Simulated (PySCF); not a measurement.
# Cl2 (chlorine) at wB97M-V/aug-cc-pVTZ

Aim: the energy change on altering one bond length of Cl2 (chlorine) at wB97M-V/aug-cc-pVTZ, from 2 runs. 

Program for the calculation: PySCF 2.14.0.

2 further runs of the same task are left out: 2 set aside as unsound or not needed. Runs told in other sessions of the task aren't counted.

## 1. The structure to begin with

The species is Cl2 (2 atoms), meant as a singlet with charge 0. As SMILES, `ClCl`. The coordinates come from a GFN2-xTB relaxation.

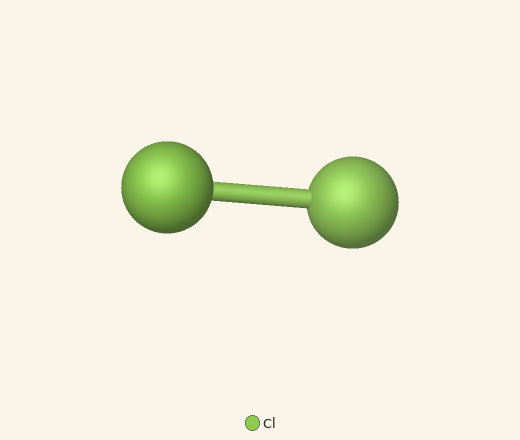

The structure, seen from a chosen angle (chlorine green).

## 2. A single-point energy at wB97M-V/aug-cc-pVTZ

geometry.xyz reads:

```xyz
2

Cl     0.859850    -0.286310     0.440860
Cl    -0.859850     0.286310    -0.440860
```

job.py reads:

```python
from pyscf import gto, dft

mol = gto.M(
    atom='geometry.xyz',
    max_memory=1860,
    basis='aug-cc-pvtz',
    spin=0,
    verbose=4,
)

mf = dft.RKS(mol)
mf.xc = 'wb97m-v'
mf.nlcgrids.level = 1
mf.conv_tol = 1e-10
mf.grids.level = 5
mf.kernel()
if not mf.converged:
    mf = mf.newton().run(mf.mo_coeff, mf.mo_occ)

energy = mf.e_tot
print(f'total energy: {energy:.8f} hartree')
```

Started as:

```console
$ OMP_NUM_THREADS=1 python job.py
```

Standard output:

```text
PySCF version 2.14.0

[INPUT] num. atoms = 2
[INPUT] num. electrons = 34
[INPUT] charge = 0
[INPUT] spin (= nelec alpha-beta = 2S) = 0
[INPUT] symmetry False subgroup None
[INPUT] Mole.unit = angstrom
[INPUT] Symbol           X                Y                Z      unit          X                Y                Z       unit  Magmom
[INPUT]  1 Cl     0.859850000000  -0.286310000000   0.440860000000 AA    1.624881008207  -0.541047486724   0.833104659276 Bohr   0.0
[INPUT]  2 Cl    -0.859850000000   0.286310000000  -0.440860000000 AA   -1.624881008207   0.541047486724  -0.833104659276 Bohr   0.0

nuclear repulsion = 75.8738341510311
number of shells = 26
number of NR pGTOs = 150
number of NR cGTOs = 100
basis = aug-cc-pvtz
ecp = {}

******** <class 'pyscf.dft.rks.RKS'> ********
method = RKS
initial guess = minao
damping factor = 0
level_shift factor = 0
DIIS = <class 'pyscf.scf.diis.CDIIS'>
diis_start_cycle = 1
diis_space = 8
diis_damp = 0
SCF conv_tol = 1e-10
SCF conv_tol_grad = None
SCF max_cycles = 50
direct_scf = True
direct_scf_tol = 1e-13
XC library pyscf.dft.libxc version 7.0.0
    S. Lehtola, C. Steigemann, M. J.T. Oliveira, and M. A.L. Marques.,  SoftwareX 7, 1–5 (2018)
XC functionals = wb97m-v
radial grids:
    Treutler-Ahlrichs [JCP 102, 346 (1995); DOI:10.1063/1.469408] (M4) radial grids

becke partition: Becke, JCP 88, 2547 (1988); DOI:10.1063/1.454033
pruning grids: <function nwchem_prune>
grids dens level: 5
symmetrized grids: False
atomic radii adjust function: <function treutler_atomic_radii_adjust>
** Following is NLC and NLC Grids **
NLC functional = wb97m-v
radial grids:
    Treutler-Ahlrichs [JCP 102, 346 (1995); DOI:10.1063/1.469408] (M4) radial grids

becke partition: Becke, JCP 88, 2547 (1988); DOI:10.1063/1.454033
pruning grids: <function nwchem_prune>
grids dens level: 1
symmetrized grids: False
atomic radii adjust function: <function treutler_atomic_radii_adjust>
small_rho_cutoff = 0
Set gradient conv threshold to 1e-05
Initial guess from minao.
tot grids = 86096
tot grids = 12632
init E= -920.433291642231
  HOMO = -0.351031107913525  LUMO = -0.156284717341115  gap/eV = 5.29932
cycle= 1 E= -920.348732295707  delta_E= 0.0846  |g|= 0.228  |ddm|= 1.08
  HOMO = -0.423067383601178  LUMO = -0.0641742428089147  gap/eV = 9.76598
cycle= 2 E= -920.358050996616  delta_E= -0.00932  |g|= 0.143  |ddm|= 0.203
  HOMO = -0.40517193570495  LUMO = -0.0426159552696319  gap/eV = 9.86565
cycle= 3 E= -920.362723841212  delta_E= -0.00467  |g|= 0.0115  |ddm|= 0.0773
  HOMO = -0.407000052405834  LUMO = -0.0428156467458418  gap/eV = 9.90996
cycle= 4 E= -920.362787432612  delta_E= -6.36e-05  |g|= 0.00217  |ddm|= 0.00918
  HOMO = -0.406940296593553  LUMO = -0.0427812608176685  gap/eV = 9.90927
cycle= 5 E= -920.362790961282  delta_E= -3.53e-06  |g|= 0.000266  |ddm|= 0.00303
  HOMO = -0.406990589992554  LUMO = -0.0428317164434713  gap/eV = 9.90927
cycle= 6 E= -920.362790996433  delta_E= -3.52e-08  |g|= 6.88e-05  |ddm|= 0.000378
  HOMO = -0.406983522351343  LUMO = -0.0428251238662698  gap/eV = 9.90925
cycle= 7 E= -920.362790997843  delta_E= -1.41e-09  |g|= 6.17e-06  |ddm|= 8.85e-05
  HOMO = -0.406985954977172  LUMO = -0.042827205587014  gap/eV = 9.90926
cycle= 8 E= -920.362790997869  delta_E= -2.61e-11  |g|= 9.33e-07  |ddm|= 1.08e-05
  HOMO = -0.406985652597835  LUMO = -0.0428269101651537  gap/eV = 9.90926
Extra cycle  E= -920.362790997869  delta_E=    0  |g|= 3.79e-07  |ddm|= 1.3e-06
converged SCF energy = -920.362790997869
total energy: -920.36279100 hartree
```

Wall time 30 s (1 thread of Intel Xeon Platinum 8259CL at 2.50GHz (Skylake/Cascade Lake), shared host); peak memory 0.54 GiB.

## 3. The distorted shape

input.py reads:

```python
from pyscf import gto, dft

mol = gto.Mole()
mol.atom = '''
Cl     2.112419    -0.703386     1.083074
Cl    -1.624881     0.541047    -0.833105
'''
mol.unit = 'bohr'
mol.max_memory = 1860
mol.spin = 0
mol.basis = 'aug-cc-pvtz'
mol.verbose = 3
mol.build()

mf = dft.RKS(mol, xc='wb97m-v')
mf.conv_tol = 1e-10
mf.grids.level = 5
mf.nlcgrids.level = 1
mf.kernel()
if not mf.converged:
    mf = mf.newton().run(mf.mo_coeff, mf.mo_occ)

e_tot = mf.e_tot
print(f'total energy: {e_tot:.8f} hartree')
```

Started as:

```console
$ OMP_NUM_THREADS=1 python input.py
```

Standard output:

```text
converged SCF energy = -920.337198577956
total energy: -920.33719858 hartree
```

Wall time 29 s (1 thread of Intel Xeon Platinum 8259CL at 2.50GHz (Skylake/Cascade Lake), shared host); peak memory 0.54 GiB.

## 4. What came out

Level: wB97M-V/aug-cc-pVTZ.

| quantity | value |
| --- | --- |
| first shape: total energy | -920.36279 Eh |
| first shape: dipole moment | 0.00 D |
| first shape: HOMO energy | -11.07 eV |
| first shape: LUMO energy | -1.17 eV |
| first shape: HOMO–LUMO gap | 9.91 eV |
| distorted shape: total energy | -920.33720 Eh |
| distorted shape: dipole moment | 0.00 D |
| distorted shape: HOMO energy | -11.65 eV |
| distorted shape: LUMO energy | -3.23 eV |
| distorted shape: HOMO–LUMO gap | 8.42 eV |
| energy change with the Cl1–Cl2 bond stretched from 2.016 to 2.318 Å | 0.696 eV |

**Reading.** With the Cl1–Cl2 bond stretched from 2.016 to 2.318 Å the energy rises by 0.70 eV (16.1 kcal/mol). The first shape isn't relaxed at this level, so the change isn't measured from a minimum.
